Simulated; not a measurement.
Geometry relaxation of CO

The run: geometry relaxation of CO. Method and program: RKS PBE0-D4/def2-TZVP.

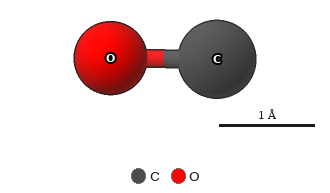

The starting structure (ball-and-stick view, seen at a tilt).

### Input file
```yaml
crystal:
  periodic: [false, false, false]
  atoms:
    - {symbol: C, position_ang: [-0.298971, -0.437624, 2.141997]}
    - {symbol: O, position_ang: [0.300377, 0.400957, 2.590524]}
basis:
  gaussian: {orbitals: def2-TZVP}
hamiltonian: {xc: pbe0, dispersion: d4}
relax: {f_tol: 0.005, max_steps: 200}
```

Launched with:
```bash
dft run in.yaml --threads 2 --pin off --events-out ev --progress --plain --max-ram 5222MiB
```

### Log
```
Functional definition: PBE0
  name "PBE0"
  cite "Adamo & Barone, J. Chem. Phys. 110, 6158 (1999) doi:10.1063/1.478522"
  cite "Perdew, Burke & Ernzerhof, Phys. Rev. Lett. 77, 3865 (1996) doi:10.1103/PhysRevLett.77.3865"
  parent pbe
  parameter a = 0.25
  parameter kappa = 0.804
  parameter beta = 0.06672455060314922
  exchange = (1 - a)*pbe_x(kappa = kappa, mu = beta*pi^2/3) + a*exact_x
  correlation = pbe_c(beta = beta)
331 factors; their error is unknown
mean field evaluation 1: about -3079.5649 eV, gradient 3.2e1 eV
mean field evaluation 2: about -3075.7894 eV, gradient 5.8e1 eV
mean field evaluation 4: about -3081.1592 eV, gradient 6.3e-1 eV
mean field evaluation 8: about -3081.1718 eV, gradient 1.5e-1 eV
mean field -3081.17181207 eV, -113.2309756005 hartree, gradient 2.3e-5 eV, S^2 0.000000; 0 other end points of the search recorded, 0 dependent functions left out
the calculation of the forces begins
reference -3081.17182802 eV, -113.2309761866 hartree; 7, 7 occupied and 55, 55 virtual orbitals, 331 factors
relax step   1: F+E_penalty+E_count = -3081.18041163 eV  Δ(F+E_penalty+E_count) = +0.000e0 eV  max|allowed force component| = 6.769e-2 eV/Å  Δτ_max = 0.0000 Å  (23 SCF iters, accepted)
these checks for a lower state are left out or cut short: starts, cluster_reference, orbital_swaps, neighbouring_geometries, increment
331 factors; their error is unknown
mean field evaluation 16: about -3081.1600 eV, gradient 1.6e-1 eV
mean field -3081.17184465 eV, -113.2309767977 hartree, gradient 1.9e-5 eV, S^2 0.000000; 0 other end points of the search recorded, 0 dependent functions left out
the calculation of the forces begins
reference -3081.17186060 eV, -113.2309773838 hartree; 7, 7 occupied and 55, 55 virtual orbitals, 331 factors
relax step   2: F+E_penalty+E_count = -3081.18044426 eV  Δ(F+E_penalty+E_count) = -3.263e-5 eV  max|allowed force component| = 1.145e-3 eV/Å  Δτ_max = 0.0004 Å  (27 SCF iters, accepted)
331 factors; their error is unknown
mean field evaluation 32: about -3075.8176 eV, gradient 5.7e1 eV
mean field -3081.17184465 eV, -113.2309767977 hartree, gradient 1.9e-5 eV, S^2 0.000000; 1 other end points of the search recorded, 0 dependent functions left out
the calculation of the forces begins
reference -3081.17186060 eV, -113.2309773838 hartree; 7, 7 occupied and 55, 55 virtual orbitals, 331 factors
Total energy: -3081.18046021 eV, -113.2312934135 hartree
Atom 0 at    -0.298776    -0.437351     2.142143 Å, force    -0.000818    -0.001145    -0.000613 eV/Å
Atom 1 at     0.300182     0.400684     2.590378 Å, force     0.000818     0.001145     0.000613 eV/Å
Dipole moment:     0.014185     0.019847     0.010616 e Å
```

### Trajectory as extended XYZ (Å, eV, eV/Å), 2 frames, from step=1 to step=2
```
2
Properties=species:S:1:pos:R:3:forces:R:3 step=1 energy=-3081.18041
C    -0.2990   -0.4376    2.1420    0.0484   0.0677   0.0362
O     0.3004    0.4010    2.5905   -0.0484  -0.0677  -0.0362
2
Properties=species:S:1:pos:R:3:forces:R:3 step=2 energy=-3081.18044
C    -0.2988   -0.4374    2.1421   -0.0008  -0.0011  -0.0006
O     0.3002    0.4007    2.5904    0.0008   0.0011   0.0006
```

### Summary

- outcome: converged
- total energy: −3081.1805 eV
- mean-field energy: −3081.1719 eV
- dispersion energy: −0.0086 eV
- SCF solution under orbital rotations: stable
- largest force (length of the vector) at the end: 0.002 eV/Å
- dipole moment: 0.13 D
- hardware: 2 threads of Arm Neoverse V2, 23 GiB of memory available, shared host
- wall time: 0.75 s (CPU time 1.3 s)
- peak memory: 0.36 GiB
